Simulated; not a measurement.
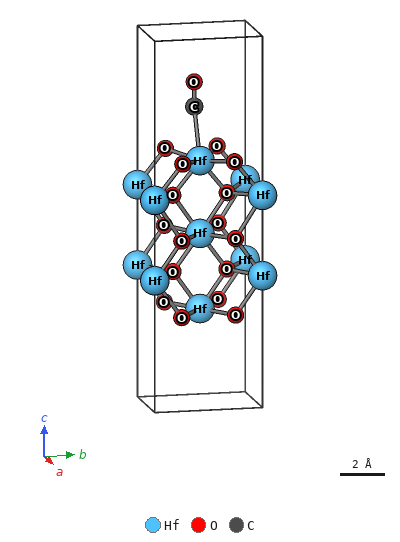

**Figure 1.** The starting structure (ball-and-stick view of the cell of the calculation, with the vacuum cut short, seen slightly off an axis). An atom can appear more than once, as a periodic image.

Geometry relaxation, with input and output: Hf5CO11 (part 1 of 3)

The run: geometry relaxation of Hf5CO11 (slab, 17 atoms in the cell). Method and program: DFT PBEsol, scalar-relativistic, plane waves, PAW, no spin polarisation.

The structure derives from an entry of the Crystallography Open Database. The input holds or restrains some coordinates. Forces given for the steps count only the free coordinates. It belongs to a series of runs on one base structure; here: CO put at a hollow O-O-Hf site.

## The input
```yaml
crystal:
  lattice:
    - [3.5665804225, 0.0, 0.0]
    - [0.0, 5.0439064047, 0.0]
    - [0.0, 0.0, 27.2831608449]
  atoms:
    - { symbol: Hf, position: [0.5, 0.5, 0.3115474797] }
    - { symbol: O, position: [0.0, 0.75, 0.3115474797] }
    - { symbol: O, position: [0.0, 0.25, 0.3115474797] }
    - { symbol: Hf, position: [0.0, 0.0, 0.3769097822] }
    - { symbol: O, position: [0.5, 0.25, 0.3769097822] }
    - { symbol: O, position: [0.5, 0.75, 0.3769097822] }
    - { symbol: Hf, position: [0.5, 0.5, 0.4400474737] }
    - { symbol: O, position: [0.0, 0.7495465125, 0.4425203289] }
    - { symbol: O, position: [0.0, 0.2504534875, 0.4425203289] }
    - { symbol: Hf, position: [0.0, 0.0, 0.5143621982] }
    - { symbol: O, position: [0.5, 0.2474829732, 0.5075422269] }
    - { symbol: O, position: [0.5, 0.7525170268, 0.5075422269] }
    - { symbol: Hf, position: [0.5, 0.5, 0.5646647681] }
    - { symbol: O, position: [0.0, 0.7402519566, 0.5741596077] }
    - { symbol: O, position: [0.0, 0.2597480434, 0.5741596077] }
    - { symbol: C, position: [0.1666666667, 0.5, 0.6481979499] }
    - { symbol: O, position: [0.1666666667, 0.5, 0.6903484913] }
basis:
  ecutwfc: 420
kpoints:
  mp_grid: { grid: [8, 5, 1] }
hamiltonian:
  xc: pbesol
scf:
  occupations: { method: gaussian, width: 0.05 }
output:
  forces: true
  eigenvalues: true
  write_density: true
  write_potential: true
  elf: true
  volumetric_format: npy
relax:
  adjacent_minimum: "off"
  f_tol: 0.03
  max_steps: 70
  constraints: [{ sites: [0, 1, 2, 3, 4, 5] }]
efield:
  axis: 3
  dipole_correction: true
  ramp_width: 0.04
```

Command:
```bash
dft run input.yaml --threads 2 --pin off --max-ram 5120MiB --backend cpu --events-out ev --progress --plain --runs-dir out
```

## The program's output
```
Engine: dft, x86_64-unknown-linux-gnu
Pseudopotentials: kind: paw
Pseudopotential: Hf, paw, valence charge 26, recommended cutoff 420 eV (normal), Hf.paw
Pseudopotential: O, paw, valence charge 6, recommended cutoff 420 eV (normal), O.paw
Pseudopotential: C, paw, valence charge 4, recommended cutoff 420 eV (normal), C.paw
Functional definition: PBEsol
  exchange = pbesol_x
  correlation = pbesol_c
Crystal: 17 atoms, lattice volume = 490.810 Å³
Basis set: ecut = 420 eV, 9573 PW (Γ), exchange–correlation on 48×72×384 points (8 copies of the dense FFT grid, shifted against one another)
Bands: 120, of which v1, the nominal top of the filled ones, is band 100 counted from 1 (99 counted from 0)
Symmetry: 2 space group operations
Space group: Pm (ITA 6), of the structure as read, at distance tolerance 7.9e-5 Å
k-points: 15 of 40 (time reversal used)
Non-local potential: Hf, projectors of the file, l = 0: 3, l = 1: 2, l = 2: 2, l = 3: 3
Non-local potential: O, projectors of the file, l = 0: 2, l = 1: 2, l = 2: 1
Non-local potential: C, projectors of the file, l = 0: 2, l = 1: 2, l = 2: 1
PAW form: soft (Blöchl's): semilocal exchange-correlation on the pseudo side does not see the compensation charge
PAW frozen core: Hf, regenerated for the run's functional, and the local potential with it (the file was generated under x = pbe(κ = 0.804, μ = 0.2195149727645171), c = pbe(β = 0.06672455060314922))
PAW frozen core: O, regenerated for the run's functional, and the local potential with it (the file was generated under x = pbe(κ = 0.804, μ = 0.2195149727645171), c = pbe(β = 0.06672455060314922))
PAW frozen core: C, regenerated for the run's functional, and the local potential with it (the file was generated under x = pbe(κ = 0.804, μ = 0.2195149727645171), c = pbe(β = 0.06672455060314922))
PAW one-centre angular grid: Hf, 590 points (default); XC on 64 Gauss nodes
PAW one-centre angular grid: O, 110 points (default); XC on 64 Gauss nodes
PAW one-centre angular grid: C, 110 points (default); XC on 64 Gauss nodes
Initial density: superposition of atomic densities (neutral atoms: chi_scale 0, normalization atom), corrected by the library's trained network
Initial wavefunctions: pseudopotential atomic-orbital guess
Functional: x = pbesol(κ = 0.804, μ = 0.12345679012345678), c = pbesol(β = 0.046)
SCF iter   1: F=—  HF=-84426.571429 eV  |F-HF|=—  |Δ(HF+E_count)|=         —  Δρ=9.20e-3  dr2=5.32e-1  ethr=1.77e-3  p=-0.269 e·Å  D=-9.90e-2 V/Å  ΔV_dip=2.70 eV  dr2_dipole=7.93e-2  V_vac-E_F(+/−)=5.79/3.09 eV  ⟨swp⟩=6.6  Hψ=6960  notcnv=0  defer=76
efield: sawtooth ramp at fractional position 0.9809 (placed from the atoms, in the widest stretch of the axis that holds none; the zero of the levels goes with the place), width 0.0400; the density the first Hamiltonian is built on has a dipole p = -0.269 e·Å; the dipole correction subtracts the counter field D = -9.90e-2 V/Å, which shifts the + side's vacuum level by +2.70 eV against the − side's; the planar-averaged density in the ramp window peaks in size at 1.3e-5 e/Å³
preconditioner: auto → Resta (q_TF=auto, 2.349 Å⁻¹)  ε∞=2.9  [insulator: Δε(μ)=1.695 eV  Ē_g=16.949 eV  σ=0.050 eV  W_gap=1.00  n_scr=116 (ndim 8)  ℏωp=23.1 eV  f_vac=0.597  D(μ)=0.00/eV (n_scr^D=0)  ε∞_Penn≈2.9  vacuum switching on, ρ_ref=2.1e-2 e/Å³]
SCF iter   2: F=—  HF=-84426.444563 eV  |F-HF|=—  |Δ(HF+E_count)|=   1.27e-1  Δρ=4.15e-3  dr2=8.20e-2  ethr=2.66e-4  p=-0.115 e·Å  D=-4.23e-2 V/Å  ΔV_dip=1.16 eV  dr2_dipole=2.44e-3  V_vac-E_F(+/−)=4.62/3.47 eV  ⟨swp⟩=3.0  Hψ=3463  notcnv=0  defer=198
SCF iter   3: F=—  HF=-84426.430468 eV  |F-HF|=—  |Δ(HF+E_count)|=   1.41e-2  Δρ=1.75e-3  dr2=1.51e-2  ethr=4.10e-5  p=-0.135 e·Å  D=-4.96e-2 V/Å  ΔV_dip=1.35 eV  dr2_dipole=5.48e-4  V_vac-E_F(+/−)=4.61/3.26 eV  ⟨swp⟩=2.1  Hψ=3373  notcnv=0  defer=198
SCF iter   4: F=—  HF=-84426.429270 eV  |F-HF|=—  |Δ(HF+E_count)|=   1.20e-3  Δρ=9.62e-4  dr2=4.15e-3  ethr=7.54e-6  p=-0.122 e·Å  D=-4.49e-2 V/Å  ΔV_dip=1.22 eV  dr2_dipole=1.20e-6  V_vac-E_F(+/−)=4.43/3.21 eV  ⟨swp⟩=2.0  Hψ=2843  notcnv=0  defer=198
SCF iter   5: F=—  HF=-84426.429180 eV  |F-HF|=—  |Δ(HF+E_count)|=   9.05e-5  Δρ=3.49e-4  dr2=6.00e-4  ethr=2.07e-6  p=-0.120 e·Å  D=-4.42e-2 V/Å  ΔV_dip=1.21 eV  dr2_dipole=9.02e-7  V_vac-E_F(+/−)=4.38/3.17 eV  ⟨swp⟩=2.0  Hψ=3248  notcnv=0  defer=198
SCF iter   6: F=—  HF=-84426.429202 eV  |F-HF|=—  |Δ(HF+E_count)|=   2.25e-5  Δρ=1.09e-4  dr2=5.31e-5  ethr=3.00e-7  p=-0.119 e·Å  D=-4.38e-2 V/Å  ΔV_dip=1.20 eV  dr2_dipole=1.20e-6  V_vac-E_F(+/−)=4.35/3.15 eV  ⟨swp⟩=2.0  Hψ=2792  notcnv=0  defer=198
SCF iter   7: F=-84426.429234 eV  HF=-84426.429236 eV  |F-HF|=1.68e-6  |Δ(HF+E_count)|=   3.35e-5  Δρ=4.80e-5  dr2=1.01e-5  ethr=1.12e-8  p=-0.120 e·Å  D=-4.42e-2 V/Å  ΔV_dip=1.21 eV  dr2_dipole=1.25e-8  V_vac-E_F(+/−)=4.35/3.14 eV  ⟨swp⟩=25.0  Hψ=22519  notcnv=0
SCF 1 converged in 7 iterations: F = -84426.429234 eV  dr2 = 1.01e-5
  greatest PAW one-centre occupation: 0.999 electrons in one spin orbital (limit 2), on the Hf atom at site 3 (counted from 0), in its partial waves of l = 3
relax step   1: F+E_penalty+E_count = -84426.42923419 eV  Δ(F+E_penalty+E_count) = +0.000e0 eV  max|allowed force component| = 2.118e0 eV/Å  Δτ_max = 0.0000 Å  (7 SCF iters, dr2 threshold 2.25e-5 eV, accepted)
Initial density: handed on by an earlier stage of this run
Initial wavefunctions: those handed on with the density
iter 1 solved again at ethr=1.59e-4 eV; its pass at ethr=3.10e-3 eV (dr2=3.17e-1 eV) is discarded
SCF iter   1: F=—  HF=-84426.936885 eV  |F-HF|=—  |Δ(HF+E_count)|=         —  Δρ=1.12e-2  dr2=3.15e-1  ethr=1.59e-4  p=-0.120 e·Å  D=-4.42e-2 V/Å  ΔV_dip=1.21 eV  dr2_dipole=2.38e-4  V_vac-E_F(+/−)=4.05/2.85 eV  ⟨swp⟩=2.0  Hψ=6817  notcnv=0  defer=166
efield: sawtooth ramp at fractional position 0.9809 (handed on by an earlier solve), width 0.0400; the density the first Hamiltonian is built on has a dipole p = -0.120 e·Å; the dipole correction subtracts the counter field D = -4.42e-2 V/Å, which shifts the + side's vacuum level by +1.21 eV against the − side's; the planar-averaged density in the ramp window peaks in size at 7.7e-6 e/Å³
preconditioner: auto → Resta (q_TF=auto, 2.349 Å⁻¹)  ε∞=2.9  [insulator: Δε(μ)=1.413 eV  Ē_g=16.866 eV  σ=0.050 eV  W_gap=1.00  n_scr=116 (ndim 8)  ℏωp=23.1 eV  f_vac=0.597  D(μ)=0.00/eV (n_scr^D=0)  ε∞_Penn≈2.9  vacuum switching on, ρ_ref=2.1e-2 e/Å³]
SCF iter   2: F=—  HF=-84426.866588 eV  |F-HF|=—  |Δ(HF+E_count)|=   7.03e-2  Δρ=5.08e-3  dr2=5.77e-2  ethr=1.57e-4  p=-0.115 e·Å  D=-4.23e-2 V/Å  ΔV_dip=1.16 eV  dr2_dipole=1.03e-4  V_vac-E_F(+/−)=4.11/2.95 eV  ⟨swp⟩=2.9  Hψ=2911  notcnv=0  defer=166
SCF iter   3: F=—  HF=-84426.864197 eV  |F-HF|=—  |Δ(HF+E_count)|=   2.39e-3  Δρ=3.16e-3  dr2=4.67e-2  ethr=2.89e-5  p=-0.096 e·Å  D=-3.56e-2 V/Å  ΔV_dip=0.97 eV  dr2_dipole=6.60e-4  V_vac-E_F(+/−)=3.97/3.00 eV  ⟨swp⟩=3.0  Hψ=3487  notcnv=0  defer=178
SCF iter   4: F=—  HF=-84426.855953 eV  |F-HF|=—  |Δ(HF+E_count)|=   8.24e-3  Δρ=6.21e-4  dr2=1.13e-3  ethr=2.34e-5  p=-0.108 e·Å  D=-4.00e-2 V/Å  ΔV_dip=1.09 eV  dr2_dipole=3.44e-5  V_vac-E_F(+/−)=4.07/2.98 eV  ⟨swp⟩=2.0  Hψ=2870  notcnv=0  defer=178
SCF iter   5: F=—  HF=-84426.856001 eV  |F-HF|=—  |Δ(HF+E_count)|=   4.77e-5  Δρ=2.02e-4  dr2=2.25e-4  ethr=5.66e-7  p=-0.104 e·Å  D=-3.82e-2 V/Å  ΔV_dip=1.04 eV  dr2_dipole=2.32e-5  V_vac-E_F(+/−)=4.03/2.99 eV  ⟨swp⟩=2.0  Hψ=3049  notcnv=0  defer=175
SCF iter   6: F=-84426.855984 eV  HF=-84426.855986 eV  |F-HF|=2.07e-6  |Δ(HF+E_count)|=   1.46e-5  Δρ=5.99e-5  dr2=1.32e-5  ethr=5.00e-8  p=-0.105 e·Å  D=-3.88e-2 V/Å  ΔV_dip=1.06 eV  dr2_dipole=2.02e-8  V_vac-E_F(+/−)=4.04/2.98 eV  ⟨swp⟩=22.8  Hψ=20617  notcnv=0
SCF 2 converged in 6 iterations: F = -84426.855984 eV  dr2 = 1.32e-5
[... from here on the iterations of each SCF are left out, up to the last one ...]
relax step   2: F+E_penalty+E_count = -84426.85598402 eV  Δ(F+E_penalty+E_count) = -4.267e-1 eV  max|allowed force component| = 3.411e0 eV/Å  Δτ_max = 0.1970 Å  (6 SCF iters, dr2 threshold 1.00e-4 eV, accepted)
efield: sawtooth ramp at fractional position 0.9809 (handed on by an earlier solve), width 0.0400; the density the first Hamiltonian is built on has a dipole p = -0.105 e·Å; the dipole correction subtracts the counter field D = -3.88e-2 V/Å, which shifts the + side's vacuum level by +1.06 eV against the − side's; the planar-averaged density in the ramp window peaks in size at 7.3e-6 e/Å³
preconditioner: auto → Resta (q_TF=auto, 2.349 Å⁻¹)  ε∞=2.9  [insulator: Δε(μ)=1.552 eV  Ē_g=16.890 eV  σ=0.050 eV  W_gap=1.00  n_scr=116 (ndim 8)  ℏωp=23.1 eV  f_vac=0.598  D(μ)=0.00/eV (n_scr^D=0)  ε∞_Penn≈2.9  vacuum switching on, ρ_ref=2.1e-2 e/Å³]
SCF 3 converged in 6 iterations: F = -84427.047000 eV  dr2 = 1.28e-5
relax step   3: F+E_penalty+E_count = -84427.04700040 eV  Δ(F+E_penalty+E_count) = -1.910e-1 eV  max|allowed force component| = 1.088e0 eV/Å  Δτ_max = 0.2000 Å  (6 SCF iters, dr2 threshold 1.00e-4 eV, accepted)
efield: sawtooth ramp at fractional position 0.9809 (handed on by an earlier solve), width 0.0400; the density the first Hamiltonian is built on has a dipole p = -0.085 e·Å; the dipole correction subtracts the counter field D = -3.15e-2 V/Å, which shifts the + side's vacuum level by +0.86 eV against the − side's; the planar-averaged density in the ramp window peaks in size at 7.6e-6 e/Å³
preconditioner: auto → Resta (q_TF=auto, 2.349 Å⁻¹)  ε∞=2.9  [insulator: Δε(μ)=1.293 eV  Ē_g=16.844 eV  σ=0.050 eV  W_gap=1.00  n_scr=116 (ndim 8)  ℏωp=23.1 eV  f_vac=0.597  D(μ)=0.00/eV (n_scr^D=0)  ε∞_Penn≈2.9  vacuum switching on, ρ_ref=2.1e-2 e/Å³]
SCF 4 converged in 6 iterations: F = -84427.075073 eV  dr2 = 1.13e-5
relax step   4: F+E_penalty+E_count = -84427.07507287 eV  Δ(F+E_penalty+E_count) = -2.807e-2 eV  max|allowed force component| = 3.665e0 eV/Å  Δτ_max = 0.1994 Å  (6 SCF iters, dr2 threshold 1.00e-4 eV, accepted)
efield: sawtooth ramp at fractional position 0.9809 (handed on by an earlier solve), width 0.0400; the density the first Hamiltonian is built on has a dipole p = -0.091 e·Å; the dipole correction subtracts the counter field D = -3.36e-2 V/Å, which shifts the + side's vacuum level by +0.92 eV against the − side's; the planar-averaged density in the ramp window peaks in size at 7.9e-6 e/Å³
preconditioner: auto → Resta (q_TF=auto, 2.349 Å⁻¹)  ε∞=2.9  [insulator: Δε(μ)=1.516 eV  Ē_g=16.884 eV  σ=0.050 eV  W_gap=1.00  n_scr=116 (ndim 8)  ℏωp=23.1 eV  f_vac=0.597  D(μ)=0.00/eV (n_scr^D=0)  ε∞_Penn≈2.9  vacuum switching on, ρ_ref=2.1e-2 e/Å³]
SCF 5 converged in 5 iterations: F = -84427.162083 eV  dr2 = 2.25e-5
relax step   5: F+E_penalty+E_count = -84427.16208255 eV  Δ(F+E_penalty+E_count) = -8.701e-2 eV  max|allowed force component| = 1.918e-1 eV/Å  Δτ_max = 0.0659 Å  (5 SCF iters, dr2 threshold 1.00e-4 eV, accepted)
efield: sawtooth ramp at fractional position 0.9809 (handed on by an earlier solve), width 0.0400; the density the first Hamiltonian is built on has a dipole p = -0.069 e·Å; the dipole correction subtracts the counter field D = -2.53e-2 V/Å, which shifts the + side's vacuum level by +0.69 eV against the − side's; the planar-averaged density in the ramp window peaks in size at 7.6e-6 e/Å³
preconditioner: auto → Resta (q_TF=auto, 2.349 Å⁻¹)  ε∞=2.9  [insulator: Δε(μ)=1.455 eV  Ē_g=16.860 eV  σ=0.050 eV  W_gap=1.00  n_scr=116 (ndim 8)  ℏωp=23.1 eV  f_vac=0.596  D(μ)=0.00/eV (n_scr^D=0)  ε∞_Penn≈2.9  vacuum switching on, ρ_ref=2.1e-2 e/Å³]
SCF 6 converged in 6 iterations: F = -84427.165256 eV  dr2 = 8.79e-7
relax step   6: F+E_penalty+E_count = -84427.16525637 eV  Δ(F+E_penalty+E_count) = -3.174e-3 eV  max|allowed force component| = 2.900e-1 eV/Å  Δτ_max = 0.0434 Å  (6 SCF iters, dr2 threshold 2.30e-6 eV, accepted)
efield: sawtooth ramp at fractional position 0.9809 (handed on by an earlier solve), width 0.0400; the density the first Hamiltonian is built on has a dipole p = -0.067 e·Å; the dipole correction subtracts the counter field D = -2.48e-2 V/Å, which shifts the + side's vacuum level by +0.68 eV against the − side's; the planar-averaged density in the ramp window peaks in size at 7.0e-6 e/Å³
preconditioner: auto → Resta (q_TF=auto, 2.349 Å⁻¹)  ε∞=2.9  [insulator: Δε(μ)=1.496 eV  Ē_g=16.852 eV  σ=0.050 eV  W_gap=1.00  n_scr=116 (ndim 8)  ℏωp=23.1 eV  f_vac=0.596  D(μ)=0.00/eV (n_scr^D=0)  ε∞_Penn≈2.9  vacuum switching on, ρ_ref=2.1e-2 e/Å³]
SCF 7 converged in 8 iterations: F = -84427.165772 eV  dr2 = 7.28e-8
relax step   7: F+E_penalty+E_count = -84427.16577188 eV  Δ(F+E_penalty+E_count) = -5.155e-4 eV  max|allowed force component| = 2.051e-1 eV/Å  Δτ_max = 0.1527 Å  (8 SCF iters, dr2 threshold 5.25e-6 eV, accepted)
efield: sawtooth ramp at fractional position 0.9809 (handed on by an earlier solve), width 0.0400; the density the first Hamiltonian is built on has a dipole p = -0.048 e·Å; the dipole correction subtracts the counter field D = -1.77e-2 V/Å, which shifts the + side's vacuum level by +0.48 eV against the − side's; the planar-averaged density in the ramp window peaks in size at 7.0e-6 e/Å³
preconditioner: auto → Resta (q_TF=auto, 2.349 Å⁻¹)  ε∞=2.9  [insulator: Δε(μ)=1.357 eV  Ē_g=16.839 eV  σ=0.050 eV  W_gap=1.00  n_scr=116 (ndim 8)  ℏωp=23.1 eV  f_vac=0.596  D(μ)=0.00/eV (n_scr^D=0)  ε∞_Penn≈2.9  vacuum switching on, ρ_ref=2.1e-2 e/Å³]
SCF 8 converged in 6 iterations: F = -84427.167182 eV  dr2 = 1.06e-6
relax step   8: F+E_penalty+E_count = -84427.16718183 eV  Δ(F+E_penalty+E_count) = -1.410e-3 eV  max|allowed force component| = 1.157e-1 eV/Å  Δτ_max = 0.0811 Å  (6 SCF iters, dr2 threshold 2.10e-5 eV, accepted)
efield: sawtooth ramp at fractional position 0.9809 (handed on by an earlier solve), width 0.0400; the density the first Hamiltonian is built on has a dipole p = -0.059 e·Å; the dipole correction subtracts the counter field D = -2.18e-2 V/Å, which shifts the + side's vacuum level by +0.59 eV against the − side's; the planar-averaged density in the ramp window peaks in size at 7.0e-6 e/Å³
preconditioner: auto → Resta (q_TF=auto, 2.349 Å⁻¹)  ε∞=2.9  [insulator: Δε(μ)=1.442 eV  Ē_g=16.851 eV  σ=0.050 eV  W_gap=1.00  n_scr=116 (ndim 8)  ℏωp=23.1 eV  f_vac=0.596  D(μ)=0.00/eV (n_scr^D=0)  ε∞_Penn≈2.9  vacuum switching on, ρ_ref=2.1e-2 e/Å³]
SCF 9 converged in 4 iterations: F = -84427.167337 eV  dr2 = 9.59e-7
relax step   9: F+E_penalty+E_count = -84427.16733711 eV  Δ(F+E_penalty+E_count) = -1.553e-4 eV  max|allowed force component| = 8.511e-3 eV/Å  Δτ_max = 0.0047 Å  (4 SCF iters, dr2 threshold 4.27e-6 eV, accepted)
iter 1 solved again at ethr=4.79e-10 eV; its pass at ethr=3.10e-3 eV (dr2=9.59e-7 eV) is discarded
```

The PBEsol relaxation behind this (17 atoms in its input) needed 4 min (wall time) on 2 threads of AMD EPYC 9R45 (Zen 5), with a peak memory of 1.4 GiB. The host was shared, so the time is rough. The program was a development build.
